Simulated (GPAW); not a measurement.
**CaO (Lime): what the settings do to the optical spectrum**

Aim: to see which settings the spectrum of CaO (Lime) depends on, and what each costs.

Calculated with GPAW 26.7.0; DFT, PBE, plane-wave PAW (GPAW data sets), scalar-relativistic, RPA, optical limit.

## (1) The starting structure

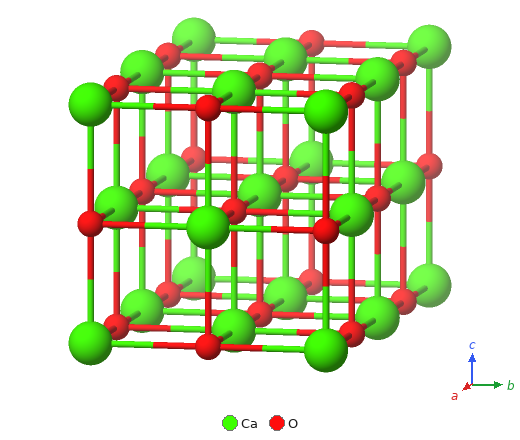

The starting structure, seen slightly off an axis (calcium green, oxygen red). 2×1×1 cells are drawn. This picture shows the conventional cell, with its axes. Some periodic images of atoms are drawn too.

## (2) Ground state

The self-consistent density comes first; it also tells whether there is a gap, which decides the occupations and the need for a Drude term.

This step: DFT, PBE, plane-wave PAW (GPAW data sets), scalar-relativistic, ground state (GPAW 26.7.0).

The input, gs.py:

```python
from ase import Atoms
from ase.dft.bandgap import bandgap
from gpaw import GPAW, PW, FermiDirac

atoms = Atoms(['Ca', 'O'],
              cell=[[0.000000000000, 2.406500000000, 2.406500000000],
                    [2.406500000000, 0.000000000000, 2.406500000000],
                    [2.406500000000, 2.406500000000, 0.000000000000]],
              scaled_positions=[[0.000000000000, 0.000000000000, 0.000000000000],
                                [0.500000000000, 0.500000000000, 0.500000000000]],
              pbc=[True, True, True])
atoms.calc = GPAW(mode=PW(500), xc='PBE', kpts={'size': (8, 8, 8), 'gamma': True},
                  occupations=FermiDirac(0.05), maxiter=150, txt='gs.txt')
print('energy (eV)', atoms.get_potential_energy())
print('Fermi level (eV)', atoms.calc.get_fermi_level())
print('valence electrons', atoms.calc.get_number_of_electrons())
print('gap (eV)', bandgap(atoms.calc, output=None)[0])
print('direct gap (eV)', bandgap(atoms.calc, direct=True, output=None)[0])
atoms.calc.write('gs.gpw')
```

On the command line:

```
$ OMP_NUM_THREADS=1 python gs.py
```

Numbers of over 12 decimals in the logs are rounded to 6 here.

Output:

```text
__  _  _
 | _ |_)|_||  |
 |__||  | ||/\| - 26.7.0

Versions:
  Python: 3.12.14
  ASE:    3.29.0
  Numpy:  2.5.5
  Scipy:  1.18.1
  Libxc:  7.0.0

Input parameters:
  mode=PW(ecut=500.0),
  kpts=MonkhorstPack(size=(8, 8, 8), gamma=True),
  maxiter=150,
  occupations=Occupations(name='fermi-dirac', width=0.05, fixmagmom=False),
  xc=XC(name='PBE')

Diagonalizing LCAO Hamiltonian
Converting LCAO to pw mode

[...]
|          7 |         4.745 |     2.000 |
|          8 |         9.434 |     0.000 |

Gap: 3.694 eV
Transition (v -> c):
  (s=0, k=0, n=7, [0.00, 0.00, 0.00]) -> (s=0, k=24, n=8, [0.50, 0.50, 0.00])
Direct/indirect transitions are different
Direct gap: 4.069 eV
Transition at: (s=0, k=24, n=7, [0.50, 0.50, 0.00])

--- standard output ---
energy (eV) -12.683253
Fermi level (eV) 5.871160
valence electrons 16.0
gap (eV) 3.693973
direct gap (eV) 4.069350
[key lines of the parts left out:]
Converged in 10 steps
Free energy:     -12.683253
dipole moment: (-15.858393, -15.858393, -15.858393)  # |e|*Ang
```

Run time: 4.9 s. Hardware: 1 thread of Arm Neoverse V2, shared host; peak memory 0.12 GiB.

This step gave:

- energy: -12.68 eV
- Fermi energy: 5.871 eV
- gap on the k-mesh: 3.694 eV
- direct gap on the mesh: 4.069 eV
- electrons: 16

There is a gap, 3.69 eV on this mesh (points off the mesh can give less), so no carriers' term is needed.

## (3) Bands for the response

At the fixed density, many empty bands are solved on the mesh of the response, since the spectrum sums over them.

This step: DFT, PBE, plane-wave PAW (GPAW data sets), scalar-relativistic, bands at fixed density (GPAW 26.7.0).

The input, nscf.py:

```python
from ase.dft.bandgap import bandgap
from gpaw import GPAW, FermiDirac

calc = GPAW('gs.gpw').fixed_density(kpts={'size': (12, 12, 12), 'gamma': True}, nbands=30, convergence={'bands': 24},
                                    occupations=FermiDirac(0.001), txt='nscf.txt')
print('gap (eV)', bandgap(calc, output=None)[0])
print('direct gap (eV)', bandgap(calc, direct=True, output=None)[0])
print('top band over the Fermi level (eV)', min(calc.get_eigenvalues(kpt=k)[23] for k in range(len(calc.get_ibz_k_points()))) - calc.get_fermi_level())
calc.write('full.gpw', mode='all')
```

On the command line:

```
$ OMP_NUM_THREADS=1 python nscf.py
```

Output:

```text
Diagonalizing LCAO Hamiltonian
Converting LCAO to pw mode
convergence criteria:
- Maximum integral of absolute [eigenst]ate change: 4e-08 eV^2 / valence electron
maximum number of iterations: 150

SCF iterations
|iter     |      energy | eigst |  dens |
|iter:   1||             | +3.34 |       |
|iter:   2||             | +1.33 |       |
|iter:   3||             | -1.29 |       |
|iter:   4||             | -2.99 |       |
|iter:   5||             | -5.07 |       |
|iter:   6||             | -6.56 |       |
|iter:   7||             | -7.71c|       |
SCF steps: 7
  __  _  _
 | _ |_)|_||  |
 |__||  | ||/\| - 26.7.0

Versions:
  Python: 3.12.14
  ASE:    3.29.0
  Numpy:  2.5.5
  Scipy:  1.18.1
  Libxc:  7.0.0

Input parameters:
  mode=PW(ecut=500.0),
  convergence={'bands': 24},
  gpts=array([18, 18, 18]),
  kpts=MonkhorstPack(size=(12, 12, 12), gamma=True),
  maxiter=150,
  nbands=30,
  occupations=Occupations(name='fermi-dirac', width=0.001, fixmagmom=False),
  parallel={},
  xc=XC(name='PBE')

--- standard output ---
gap (eV) 3.693897
direct gap (eV) 4.069274
top band over the Fermi level (eV) 26.859134
```

Wall time 20 s (1 thread); peak memory 0.16 GiB.

## (4) Dielectric function, RPA

Local fields let the induced charge screen the field inside the cell, which as a rule lowers ε, most along directions where the density is uneven.

This step: DFT, PBE, plane-wave PAW (GPAW data sets), scalar-relativistic, RPA, optical limit (GPAW 26.7.0).

The input, df.py:

```python
from gpaw.response.df import DielectricFunction

df = DielectricFunction('full.gpw', frequencies={'type': 'nonlinear', 'domega0': 0.03, 'omega2': 8},
                        ecut=60,
                        eta=0.15,
                        nbands=24,
                        txt='df.txt')
for direction in ['x']:
    df.get_dielectric_function(xc='RPA', direction=direction, filename=f'df_{direction}.csv')
```

On the command line:

```
$ OMP_NUM_THREADS=1 python df.py
```

Output:

```text
Using integrator: PointIntegrator
NonLinearFrequencyDescriptor(from 0.000 to 71.584 eV, 508 points)
Nonperiodic BCs:  [False False False]
Using integrator: PointIntegrator
NonLinearFrequencyDescriptor(from 0.000 to 71.584 eV, 508 points)
Nonperiodic BCs:  [False False False]

Calculating chi0 body with:
    Ground state adapter containing:
    Number of spins: 1
    Number of kpoints: 1728
    Number of irreducible kpoints: 72
    Number of completely occupied states: 8
    Number of partially occupied states: 8

    Linear response parametrization:
    q_c: [0.0, 0.0, 0.0]
[...]
Calculating chi0 optical extensions with:
    Ground state adapter containing:
    Number of spins: 1
    Number of kpoints: 1728
    Number of irreducible kpoints: 72
    Number of completely occupied states: 8
    Number of partially occupied states: 8

    Linear response parametrization:
    Number of frequency points: 508
    Planewave cutoff: 60.0
    Number of bands: 24
    Number of planewaves: 27
    Broadening (eta): 0.15
Integrating chi0 head and wings.

Symmetries of q_c:
    Direct symmetries (Uq -> q): 48
    Indirect symmetries (TUq -> q): 0
In total 48 allowed symmetries.

72 groups of equivalent kpoints. 95.833333% reduction.

Integral kind: spectral function wings
```

Run time: 5.1 s. Hardware: 1 thread; peak memory 0.21 GiB.

This step gave:

- electronic dielectric constant ε∞, mean over x, y and z (by symmetry where fewer were run): 3.603
- main peak of Im epsilon, first axis: 9.452 eV
- centre of weight of the strongest loss peak in the window: 12.22 eV

The Im ε, E ∥ x has structure finer than the step of the table below, so its rows give means over 2 eV, whole bins alone (the curve runs from 0 to 21.9 eV). Peaks (eV: height): 9.5: 6.17, 15.1: 1.51.

Values under the direct gap are tails of Lorentzian lines. Table of Im ε, E ∥ x by photon energy; means over each step:

```csv
photon energy (eV),"Im ε, E ∥ x"
2,0.0352
4,0.657
6,2.66
8,4.25
10,3.92
12,0.646
14,0.597
16,1.14
18,0.854
20,0.631
```

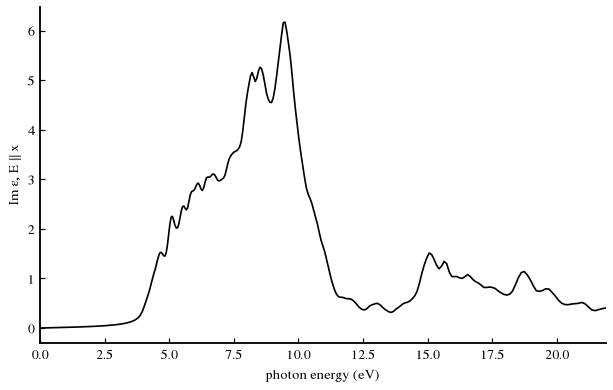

Im ε, E ∥ x against photon energy.

## (5) ALDA kernel

ALDA on top of RPA lets exchange and correlation respond too.

This step: DFT, PBE, plane-wave PAW (GPAW data sets), scalar-relativistic, linear-response TDDFT with the ALDA kernel, optical limit (GPAW 26.7.0).

Edit df.py of step 4 so:

```diff
@@ -8,2 +8,2 @@
 for direction in ['x']:
-    df.get_dielectric_function(xc='RPA', direction=direction, filename=f'df_{direction}.csv')
+    df.get_dielectric_function(xc='ALDA', direction=direction, filename=f'df_{direction}.csv')
```

On the command line:

```
$ OMP_NUM_THREADS=1 python df.py
```

Output:

```text
Using integrator: PointIntegrator
NonLinearFrequencyDescriptor(from 0.000 to 71.584 eV, 508 points)
Nonperiodic BCs:  [False False False]
Using integrator: PointIntegrator
NonLinearFrequencyDescriptor(from 0.000 to 71.584 eV, 508 points)
Nonperiodic BCs:  [False False False]

Calculating chi0 body with:
    Ground state adapter containing:
    Number of spins: 1
    Number of kpoints: 1728
    Number of irreducible kpoints: 72
    Number of completely occupied states: 8
    Number of partially occupied states: 8

    Linear response parametrization:
    q_c: [0.0, 0.0, 0.0]
[...]
Calculating chi0 optical extensions with:
    Ground state adapter containing:
    Number of spins: 1
    Number of kpoints: 1728
    Number of irreducible kpoints: 72
    Number of completely occupied states: 8
    Number of partially occupied states: 8

    Linear response parametrization:
    Number of frequency points: 508
    Planewave cutoff: 60.0
    Number of bands: 24
    Number of planewaves: 27
    Broadening (eta): 0.15
Integrating chi0 head and wings.

Symmetries of q_c:
    Direct symmetries (Uq -> q): 48
    Indirect symmetries (TUq -> q): 0
In total 48 allowed symmetries.

72 groups of equivalent kpoints. 95.833333% reduction.

Integral kind: spectral function wings
```

The job ended after 5.5 s (1 thread; peak memory 0.39 GiB).

Read-outs, printed or worked out from the files:

* electronic dielectric constant ε∞, mean over x, y and z (by symmetry where fewer were run): 3.687
* main peak of Im epsilon, first axis: 9.450 eV
* centre of weight of the strongest loss peak in the window: 12.16 eV

The Im ε has structure finer than the step of the table below, so its rows give means over 2 eV, whole bins alone (the curve runs from 0 to 21.9 eV). Peaks (eV: height): base run 9.5: 6.17, 15.1: 1.51; ALDA kernel 9.5: 6.14, 15.1: 1.60.

The runs together. Table of Im ε by photon energy; means over each step:

```csv
photon energy (eV),base run,ALDA kernel
2,0.0352,0.0370
4,0.657,0.718
6,2.66,2.81
8,4.25,4.19
10,3.92,3.96
12,0.646,0.652
14,0.597,0.640
16,1.14,1.19
18,0.854,0.905
20,0.631,0.635
```

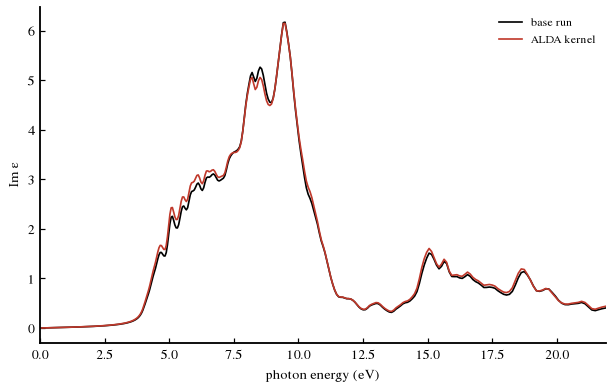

Im ε against photon energy.

ε∞ goes from 3.60 to 3.69, the main peak stays at 9.45 eV and the centre of weight of the strongest loss peak stays at 12.2 eV, at about the same cost with the bands' step included (this step alone took 5.5 s, against 5.1 s).

## (6) What came out

```
electronic dielectric constant ε∞, mean over x, y and z (by symmetry where fewer were run) (RPA) : 3.60
main peak of Im epsilon, first axis                                                              : 9.45 eV
centre of weight of the strongest loss peak in the window, first axis                            : 12.2 eV
```

What this shows: ε∞ moves in “ALDA kernel” (+2 %). On the mesh the gap is 3.69 eV and the least direct gap 4.07 eV, so on this mesh the band edges lie at different points. In the base spectrum excitons and phonon-assisted transitions are missing; PBE gaps are as a rule too small, which pulls the onset down and ε∞ up. The sum runs over mesh points, so small or evenly spaced maxima can still be ripples of the mesh. In this version of GPAW the matrix elements of the optical limit are incomplete, which can lower ε − 1 by up to a tenth where first-row anions or d states rule, and shift it by more in d metals.

[Machine, clock and banner lines and Python warnings are left out of the logs.]

[Logs are printed without paths, hosts, clocks, repeated set-up lines and the standing remarks that a program may print on its own settings, such as how far it seeks lower states.]

[Hosts, paths, dates, database ids (printed as entryN), source tags and the programs' standing remarks are cut or masked in the printed files.]
